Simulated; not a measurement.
## Geometry relaxation of SiN3H11

System: SiN3H11.
Method: RKS PBE0-D4/def2-SVP.

The input holds or restrains some coordinates. Forces given for the steps count only the free coordinates. Figures and captions count atoms from 1; the log counts them from 0 in places.

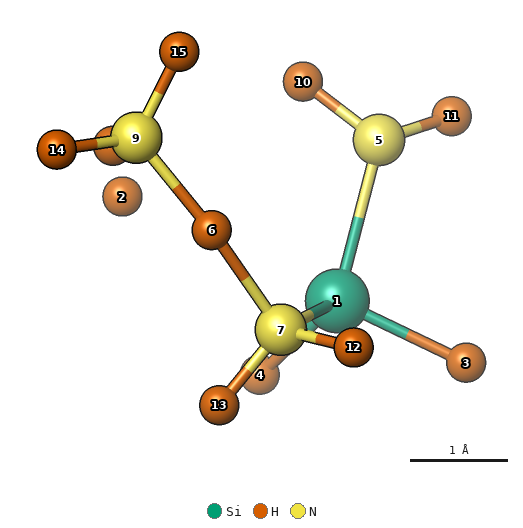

*The starting structure (ball-and-stick view, seen at a tilt; atoms are numbered from 1 in the order of the input).*

Bond lengths as drawn: H–N 1.01 to 1.31 Å, H–Si 1.45 to 1.48 Å and N–Si 1.72 to 1.82 Å.

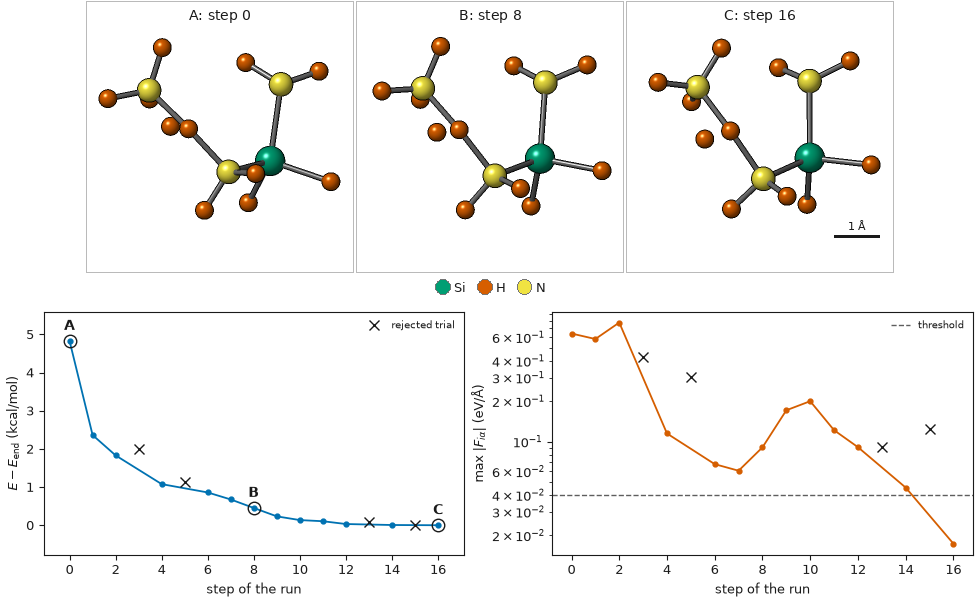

*Frames of the restrained relaxation (ball-and-stick view, seen at a tilt) above the curves, on which the letters mark them (the first geometry is step 0 here and step 1 in the log).*

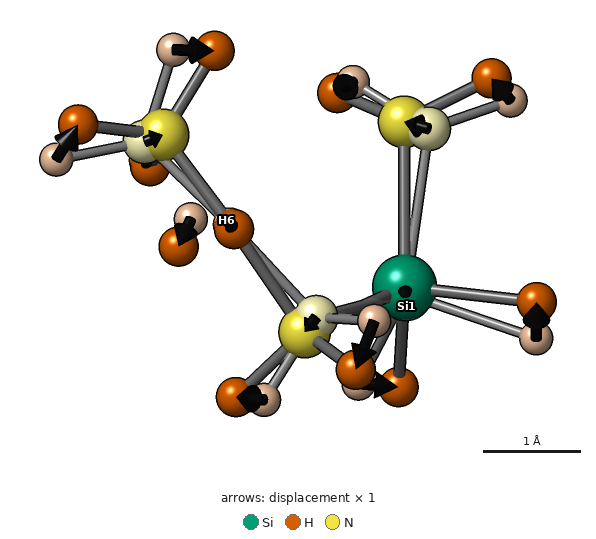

*Start (faint) and end (solid) with the displacements as black arrows, at true length (ball-and-stick view, seen at a tilt). The two geometries are laid on each other by the best rigid fit.*

The atom that moves furthest after the best rigid fit is H12 (0.54 Å). Largest moves by element: H 0.54 Å, N 0.30 Å, Si 0.11 Å. Among the contacts that change: Si1–H4 1.445 → 1.487 Å, Si1–H3 1.481 → 1.514 Å, Si1–N5 1.723 → 1.735 Å, N5–H10 1.010 → 1.017 Å. Among the angles that change: N5–Si1–N7 104.2° → 113.1°, N7–H6–N9 166.8° → 158.8°, H4–Si1–N5 130.5° → 123.7°. After 16 geometry steps the energy has fallen by 4.83 kcal/mol. The largest force component goes from 0.64 to 0.017 eV/Å. The line search rejected the trial steps at points 3, 5, 13, 15 (counted from 0) and went back. (Atoms are counted from 1 in the order of the input.)

The input that produced these results follows, with the program's output.

## Input
```yaml
crystal:
  periodic: [false, false, false]
  atoms:
    - {symbol: Si, position_ang: [-1.082500, -0.928400, 0.410700]}
    - {symbol: H, position_ang: [0.937200, -0.102600, 1.600500]}
    - {symbol: H, position_ang: [-2.327100, -1.439900, -0.207700]}
    - {symbol: H, position_ang: [-0.620800, -1.949400, 1.323300]}
    - {symbol: N, position_ang: [-1.505500, 0.717000, 0.695300]}
    - {symbol: H, position_ang: [0.822500, 0.175200, -0.887900]}
    - {symbol: N, position_ang: [0.027700, -0.860300, -1.025300]}
    - {symbol: H, position_ang: [1.474600, 0.722600, 0.514600]}
    - {symbol: N, position_ang: [1.583800, 1.066800, -0.486400]}
    - {symbol: H, position_ang: [-0.826000, 1.199600, 1.265600]}
    - {symbol: H, position_ang: [-2.423600, 0.863500, 1.086900]}
    - {symbol: H, position_ang: [-0.470300, -0.828700, -1.905400]}
    - {symbol: H, position_ang: [0.642800, -1.661800, -1.033300]}
    - {symbol: H, position_ang: [2.551100, 1.021600, -0.778500]}
    - {symbol: H, position_ang: [1.216100, 2.004900, -0.572300]}
basis:
  gaussian: {orbitals: def2-SVP}
hamiltonian: {xc: pbe0, dispersion: d4}
relax: {f_tol: 0.04, max_steps: 150, escape_saddle: false, constraints: [{distance: [0, 6]}, {distance: [5, 8]}, {distance: [1, 7]}, {distance: [0, 1]}, {distance: [5, 6]}, {distance: [7, 8]}]}
```

Launched with:
```bash
dft run in.yaml --threads 8 --pin off --events-out ev --progress --plain --max-ram 19148MiB
```

## Output
```
Functional definition: PBE0
  name "PBE0"
  cite "Adamo & Barone, J. Chem. Phys. 110, 6158 (1999) doi:10.1063/1.478522"
  cite "Perdew, Burke & Ernzerhof, Phys. Rev. Lett. 77, 3865 (1996) doi:10.1103/PhysRevLett.77.3865"
  parent pbe
  parameter a = 0.25
  parameter kappa = 0.804
  parameter beta = 0.06672455060314922
  exchange = (1 - a)*pbe_x(kappa = kappa, mu = beta*pi^2/3) + a*exact_x
  correlation = pbe_c(beta = beta)
1253 factors; integrals over basis functions are off by at most 4.4e-4 eV
mean field evaluation 1: about -12500.7148 eV, gradient 7.2e1 eV
mean field evaluation 2: about -12491.9063 eV, gradient 9.3e1 eV
mean field evaluation 4: about -12510.9111 eV, gradient 4.0e0 eV
mean field evaluation 8: about -12510.9562 eV, gradient 5.2e-2 eV
mean field -12510.95619569 eV, -459.7691599608 hartree, gradient 2.1e-5 eV, S^2 0.000000; 0 other end points of the search recorded, 0 dependent functions left out
the calculation of the forces begins
reference -12510.95622645 eV, -459.7691610912 hartree; 23, 23 occupied and 92, 92 virtual orbitals, 1253 factors
relax step   1: F+E_penalty+E_count = -12511.20780195 eV  Δ(F+E_penalty+E_count) = +0.000e0 eV  max|allowed force component| = 6.412e-1 eV/Å  Δτ_max = 0.0000 Å  (25 SCF iters, accepted)
  distance Si 0 - N 6 held at 1.816391 Å   reaction = +2.4335e-1 eV/Å
  distance H 5 - N 8 held at 1.239246 Å   reaction = +1.7814e-1 eV/Å
  distance H 1 - H 7 held at 1.465924 Å   reaction = +4.1216e-1 eV/Å
  distance Si 0 - H 1 held at 2.485308 Å   reaction = +5.0074e-1 eV/Å
  distance H 5 - N 6 held at 1.312572 Å   reaction = -1.6298e-2 eV/Å
  distance H 7 - N 8 held at 1.064143 Å   reaction = -8.0105e-1 eV/Å
these checks for a lower state are left out or cut short: starts, cluster_reference, orbital_swaps, neighbouring_geometries, increment
1253 factors; integrals over basis functions are off by at most 4.1e-4 eV
mean field evaluation 16: about -12510.9095 eV, gradient 6.5e0 eV
mean field -12511.06531751 eV, -459.7731701137 hartree, gradient 7.4e-6 eV, S^2 0.000000; 0 other end points of the search recorded, 0 dependent functions left out
[... from here on the field's lines of each further geometry are left out, up to the last ...]
relax step   2: F+E_penalty+E_count = -12511.31466652 eV  Δ(F+E_penalty+E_count) = -1.069e-1 eV  max|allowed force component| = 5.834e-1 eV/Å  Δτ_max = 0.1957 Å  (26 SCF iters, accepted)
relax step   3: F+E_penalty+E_count = -12511.33777309 eV  Δ(F+E_penalty+E_count) = -2.311e-2 eV  max|allowed force component| = 7.741e-1 eV/Å  Δτ_max = 0.2000 Å  (26 SCF iters, accepted)
relax step   4: F+E_penalty+E_count = -12511.33043225 eV  Δ(F+E_penalty+E_count) = +7.341e-3 eV  max|allowed force component| = 4.318e-1 eV/Å  Δτ_max = 0.2000 Å  (26 SCF iters, rejected (line search))
relax step   5: F+E_penalty+E_count = -12511.37039744 eV  Δ(F+E_penalty+E_count) = -3.262e-2 eV  max|allowed force component| = 1.152e-1 eV/Å  Δτ_max = 0.0967 Å  (28 SCF iters, accepted)
relax step   6: F+E_penalty+E_count = -12511.36854761 eV  Δ(F+E_penalty+E_count) = +1.850e-3 eV  max|allowed force component| = 3.044e-1 eV/Å  Δτ_max = 0.1000 Å  (25 SCF iters, rejected (line search))
relax step   7: F+E_penalty+E_count = -12511.37987247 eV  Δ(F+E_penalty+E_count) = -9.475e-3 eV  max|allowed force component| = 6.802e-2 eV/Å  Δτ_max = 0.0500 Å  (24 SCF iters, accepted)
relax step   8: F+E_penalty+E_count = -12511.38783015 eV  Δ(F+E_penalty+E_count) = -7.958e-3 eV  max|allowed force component| = 6.075e-2 eV/Å  Δτ_max = 0.0487 Å  (24 SCF iters, accepted)
relax step   9: F+E_penalty+E_count = -12511.39748976 eV  Δ(F+E_penalty+E_count) = -9.660e-3 eV  max|allowed force component| = 9.074e-2 eV/Å  Δτ_max = 0.0732 Å  (24 SCF iters, accepted)
relax step  10: F+E_penalty+E_count = -12511.40702325 eV  Δ(F+E_penalty+E_count) = -9.533e-3 eV  max|allowed force component| = 1.716e-1 eV/Å  Δτ_max = 0.1117 Å  (24 SCF iters, accepted)
relax step  11: F+E_penalty+E_count = -12511.41124561 eV  Δ(F+E_penalty+E_count) = -4.222e-3 eV  max|allowed force component| = 2.006e-1 eV/Å  Δτ_max = 0.0811 Å  (23 SCF iters, accepted)
relax step  12: F+E_penalty+E_count = -12511.41254669 eV  Δ(F+E_penalty+E_count) = -1.301e-3 eV  max|allowed force component| = 1.219e-1 eV/Å  Δτ_max = 0.0715 Å  (24 SCF iters, accepted)
relax step  13: F+E_penalty+E_count = -12511.41571916 eV  Δ(F+E_penalty+E_count) = -3.172e-3 eV  max|allowed force component| = 9.105e-2 eV/Å  Δτ_max = 0.0419 Å  (24 SCF iters, accepted)
relax step  14: F+E_penalty+E_count = -12511.41331117 eV  Δ(F+E_penalty+E_count) = +2.408e-3 eV  max|allowed force component| = 9.182e-2 eV/Å  Δτ_max = 0.0352 Å  (24 SCF iters, rejected (line search))
relax step  15: F+E_penalty+E_count = -12511.41683199 eV  Δ(F+E_penalty+E_count) = -1.113e-3 eV  max|allowed force component| = 4.550e-2 eV/Å  Δτ_max = 0.0172 Å  (25 SCF iters, accepted)
relax step  16: F+E_penalty+E_count = -12511.41680217 eV  Δ(F+E_penalty+E_count) = +2.982e-5 eV  max|allowed force component| = 1.242e-1 eV/Å  Δτ_max = 0.0097 Å  (23 SCF iters, rejected (line search))
the calculation of the forces begins
reference -12511.16091586 eV, -459.7766832883 hartree; 23, 23 occupied and 92, 92 virtual orbitals, 1253 factors
relax step  17: F+E_penalty+E_count = -12511.41709611 eV  Δ(F+E_penalty+E_count) = -2.641e-4 eV  max|allowed force component| = 1.736e-2 eV/Å  Δτ_max = 0.0047 Å  (21 SCF iters, accepted)
  distance Si 0 - N 6 held at 1.816391 Å   reaction = -3.0168e-1 eV/Å
  distance H 5 - N 8 held at 1.239246 Å   reaction = -1.5587e-1 eV/Å
  distance H 1 - H 7 held at 1.465924 Å   reaction = +1.2187e-2 eV/Å
  distance Si 0 - H 1 held at 2.485308 Å   reaction = +5.6112e-1 eV/Å
  distance H 5 - N 6 held at 1.312572 Å   reaction = -5.5336e-1 eV/Å
  distance H 7 - N 8 held at 1.064143 Å   reaction = -9.5856e-1 eV/Å
1253 factors; integrals over basis functions are off by at most 4.1e-4 eV
mean field -12511.16088480 eV, -459.7766821469 hartree, gradient 1.1e-5 eV, S^2 0.000000; 1 other end points of the search recorded, 0 dependent functions left out
the calculation of the forces begins
reference -12511.16091586 eV, -459.7766832883 hartree; 23, 23 occupied and 92, 92 virtual orbitals, 1253 factors
Total energy: -12511.41712717 eV, -459.7860988802 hartree
Atom 0 at    -1.073912    -0.845872     0.336504 Å, force     0.285748     0.149502     0.464432 eV/Å
Atom 1 at     1.102451    -0.343962     1.426591 Å, force    -0.487696    -0.103094    -0.255276 eV/Å
Atom 2 at    -2.331578    -1.024656    -0.486590 Å, force     0.001199     0.001186     0.001933 eV/Å
Atom 3 at    -1.029986    -2.016906     1.251922 Å, force    -0.001305     0.001211     0.000115 eV/Å
Atom 4 at    -1.281026     0.789775     0.875320 Å, force    -0.001840    -0.017356    -0.004198 eV/Å
Atom 5 at     0.799382     0.137024    -0.982852 Å, force     0.195722     0.358504    -0.052720 eV/Å
Atom 6 at     0.160510    -1.009571    -0.985874 Å, force    -0.067506    -0.508444    -0.223792 eV/Å
Atom 7 at     1.444931     0.671735     0.426591 Å, force     0.039316    -0.415428     0.872901 eV/Å
Atom 8 at     1.396748     1.125918    -0.534552 Å, force     0.043645     0.529877    -0.813971 eV/Å
Atom 9 at    -0.710628     1.041851     1.678423 Å, force     0.001326     0.000358     0.002290 eV/Å
Atom 10 at    -2.234316     1.137061     0.938856 Å, force    -0.004654     0.002736     0.000327 eV/Å
Atom 11 at    -0.230334    -1.323448    -1.876503 Å, force    -0.000789     0.000748     0.000539 eV/Å
Atom 12 at     0.895630    -1.654354    -0.688383 Å, force     0.001242     0.003612     0.005102 eV/Å
Atom 13 at     2.311762     1.380397    -0.900430 Å, force    -0.000774     0.000414    -0.003680 eV/Å
Atom 14 at     0.780367     1.935106    -0.478922 Å, force    -0.003633    -0.003824     0.005997 eV/Å
Dipole moment:     0.099946     0.393116    -0.845523 e Å
```

## Trajectory as extended XYZ (Å, eV, eV/Å), 7 of the 17 frames kept, from step=1 to step=17
```
15
Properties=species:S:1:pos:R:3:forces:R:3 step=1 energy=-12511.20780
Si   -1.0825   -0.9284    0.4107    0.5358   0.8167  -0.1133
H     0.9372   -0.1026    1.6005   -0.1868   0.0874  -0.4266
H    -2.3271   -1.4399   -0.2077   -0.5136  -0.2204  -0.1608
H    -0.6208   -1.9494    1.3233    0.0945  -0.6170   0.4965
N    -1.5055    0.7170    0.6953   -0.1718   0.0803   0.0773
H     0.8225    0.1752   -0.8879    0.1947   0.2068  -0.1555
N     0.0277   -0.8603   -1.0253    0.0755  -0.1067   0.1920
H     1.4746    0.7226    0.5146   -0.1850  -0.4460   1.1848
N     1.5838    1.0668   -0.4864   -0.0152   0.1094  -0.7121
H    -0.8260    1.1996    1.2656    0.3591   0.0673   0.3314
H    -2.4236    0.8635    1.0869   -0.4772   0.1116  -0.0324
H    -0.4703   -0.8287   -1.9054   -0.2466  -0.0545  -0.3390
H     0.6428   -1.6618   -1.0333    0.3178  -0.4174  -0.1183
H     2.5511    1.0216   -0.7785    0.2770   0.0617  -0.1459
H     1.2161    2.0049   -0.5723   -0.0583   0.3208  -0.0782
15
Properties=species:S:1:pos:R:3:forces:R:3 step=4 energy=-12511.33043 accepted=F
Si   -1.0720   -0.8588    0.3324   -0.2115   0.4672   1.2022
H     0.9547   -0.0664    1.5329   -0.2783  -0.1388  -0.4347
H    -2.3557   -1.1883   -0.3981    0.0698  -0.0203  -0.1355
H    -0.8786   -1.9753    1.2851    0.1424  -0.2621  -0.1052
N    -1.4778    0.7125    0.9447    0.1122  -0.1133  -0.4318
H     0.8803    0.1399   -0.9577    0.2347   0.3726  -0.0962
N     0.1310   -0.9356   -1.0264   -0.0931  -0.4822  -0.3941
H     1.4486    0.7881    0.4491   -0.1256  -0.3844   1.0584
N     1.5618    1.0967   -0.5630    0.1500   0.3949  -0.9524
H    -0.8508    1.0483    1.6678    0.0501  -0.0186   0.1122
H    -2.4589    0.9061    1.1174   -0.0522   0.0540  -0.0692
H    -0.3278   -1.0740   -1.9331    0.0598   0.0330   0.1236
H     0.7741   -1.7209   -0.8882   -0.0422   0.1220   0.0588
H     2.5385    1.1188   -0.8506    0.0078  -0.0002   0.0312
H     1.1327    2.0089   -0.7122   -0.0238  -0.0239   0.0327
15
Properties=species:S:1:pos:R:3:forces:R:3 step=6 energy=-12511.36855 accepted=F
Si   -1.0741   -0.8913    0.3720    0.0791   0.4953   0.6380
H     0.9524   -0.0669    1.5513   -0.2316  -0.2395  -0.3785
H    -2.3542   -1.2073   -0.3787    0.0482  -0.0154   0.0135
H    -0.8521   -2.0543    1.2692    0.0318  -0.0457  -0.0113
N    -1.4132    0.7227    0.8936   -0.2059  -0.0938  -0.1149
H     0.8492    0.1499   -0.9475    0.1623   0.3185  -0.0475
N     0.1103   -0.9334   -1.0044    0.0123  -0.5502  -0.3957
H     1.4624    0.7614    0.4546   -0.1737  -0.3290   1.0487
N     1.5356    1.1024   -0.5507    0.2336   0.4107  -0.9189
H    -0.8233    1.0475    1.6530    0.0929   0.0062   0.0412
H    -2.3913    0.9803    0.9934   -0.0334   0.0313  -0.0209
H    -0.3617   -1.0630   -1.9045    0.0621  -0.0067   0.0930
H     0.7663   -1.7096   -0.8846   -0.0114   0.0736  -0.0083
H     2.5039    1.1480   -0.8664   -0.0462   0.0071   0.0169
H     1.0898    2.0138   -0.6500   -0.0201  -0.0625   0.0445
15
Properties=species:S:1:pos:R:3:forces:R:3 step=9 energy=-12511.39749
Si   -1.0798   -0.8704    0.3692    0.2009   0.1207   0.5545
H     1.0388   -0.2086    1.4874   -0.4310  -0.0993  -0.3380
H    -2.3508   -1.1689   -0.4024    0.0235   0.0206   0.0044
H    -0.8930   -2.0431    1.2666   -0.0176   0.0170  -0.0114
N    -1.4090    0.7390    0.8978   -0.0428   0.0369  -0.0238
H     0.8216    0.1644   -0.9623    0.1531   0.2722  -0.0530
N     0.1189   -0.9437   -0.9935    0.0427  -0.5349  -0.3854
H     1.4677    0.7241    0.4409   -0.0670  -0.4101   0.9778
N     1.5043    1.1125   -0.5491    0.1492   0.5537  -0.8805
H    -0.8241    1.0732    1.6580    0.0037   0.0026   0.0223
H    -2.3821    1.0268    0.9666    0.0622  -0.0085   0.0035
H    -0.3250   -1.1531   -1.8929    0.0575   0.0052   0.0905
H     0.8212   -1.6654   -0.8049   -0.0799   0.0907  -0.0082
H     2.4606    1.1984   -0.8921   -0.0510  -0.0020   0.0282
H     1.0309    2.0148   -0.5891   -0.0034  -0.0649   0.0192
15
Properties=species:S:1:pos:R:3:forces:R:3 step=12 energy=-12511.41255
Si   -1.0735   -0.8503    0.3452    0.2495   0.0587   0.4207
H     1.1202   -0.3615    1.4060   -0.5436  -0.0564  -0.2045
H    -2.3356   -1.0362   -0.4756    0.0425   0.0017   0.0188
H    -1.0229   -2.0289    1.2545    0.0026   0.0436  -0.0132
N    -1.2970    0.7801    0.8831    0.0292   0.0387   0.0423
H     0.7978    0.1440   -0.9770    0.1746   0.3199  -0.0433
N     0.1586   -1.0025   -0.9807   -0.0385  -0.6101  -0.3264
H     1.4268    0.6932    0.4352    0.0840  -0.4654   0.8335
N     1.4017    1.1313   -0.5342    0.0954   0.7267  -0.8612
H    -0.7268    1.0491    1.6813   -0.0350   0.0056  -0.0162
H    -2.2503    1.1317    0.9306    0.0461  -0.0241   0.0159
H    -0.2372   -1.3106   -1.8737    0.0208   0.0382   0.0683
H     0.8914   -1.6578   -0.6933   -0.0571   0.0905  -0.0005
H     2.3322    1.3517   -0.8927   -0.1180  -0.0458   0.0702
H     0.8146    1.9669   -0.5085    0.0473  -0.1219  -0.0045
15
Properties=species:S:1:pos:R:3:forces:R:3 step=14 energy=-12511.41331 accepted=F
Si   -1.0738   -0.8505    0.3427    0.3521   0.1459   0.3716
H     1.1032   -0.3422    1.4286   -0.4782  -0.1344  -0.2380
H    -2.3403   -1.0227   -0.4698    0.0182  -0.0060  -0.0042
H    -1.0292   -2.0264    1.2528   -0.0075   0.0296   0.0157
N    -1.2586    0.7940    0.8602   -0.0918  -0.0214   0.0425
H     0.8003    0.1335   -0.9774    0.1967   0.3589  -0.0556
N     0.1561   -1.0101   -0.9844   -0.0486  -0.5606  -0.2398
H     1.4525    0.6721    0.4296    0.0158  -0.4060   0.8537
N     1.3942    1.1255   -0.5314    0.0972   0.5717  -0.8166
H    -0.7177    1.0351    1.6853    0.0811   0.0259   0.0200
H    -2.2115    1.1422    0.9052   -0.0841   0.0421   0.0100
H    -0.2323   -1.3148   -1.8798   -0.0106   0.0042   0.0248
H     0.8873   -1.6618   -0.6921    0.0071   0.0121  -0.0061
H     2.3039    1.4008   -0.8979   -0.0285  -0.0428  -0.0039
H     0.7660    1.9254   -0.4715   -0.0187  -0.0192   0.0260
15
Properties=species:S:1:pos:R:3:forces:R:3 step=17 energy=-12511.41710
Si   -1.0739   -0.8459    0.3365    0.2857   0.1495   0.4644
H     1.1025   -0.3440    1.4266   -0.4877  -0.1031  -0.2553
H    -2.3316   -1.0247   -0.4866    0.0012   0.0012   0.0019
H    -1.0300   -2.0169    1.2519   -0.0013   0.0012   0.0001
N    -1.2810    0.7898    0.8753   -0.0018  -0.0174  -0.0042
H     0.7994    0.1370   -0.9829    0.1957   0.3585  -0.0527
N     0.1605   -1.0096   -0.9859   -0.0675  -0.5084  -0.2238
H     1.4449    0.6717    0.4266    0.0393  -0.4154   0.8729
N     1.3967    1.1259   -0.5346    0.0436   0.5299  -0.8140
H    -0.7106    1.0419    1.6784    0.0013   0.0004   0.0023
H    -2.2343    1.1371    0.9389   -0.0047   0.0027   0.0003
H    -0.2303   -1.3234   -1.8765   -0.0008   0.0007   0.0005
H     0.8956   -1.6544   -0.6884    0.0012   0.0036   0.0051
H     2.3118    1.3804   -0.9004   -0.0008   0.0004  -0.0037
H     0.7804    1.9351   -0.4789   -0.0036  -0.0038   0.0060
```

## Key numbers

| quantity | value |
| --- | --- |
| outcome | converged under the restraints of the input |
| total energy | −12511.4171 eV |
| mean-field energy | −12511.1609 eV |
| dispersion energy | −0.2562 eV |
| SCF solution under orbital rotations | stable |
| largest force (length of the vector) at the end, held atoms and coordinates included | 0.972 eV/Å |
| dipole moment | 4.50 D |
| hardware | 8 threads of Arm Neoverse V1, 23 GiB of memory available, shared host |
| wall time | 19 s (CPU time 1.9 min) |
| peak memory | 0.28 GiB |
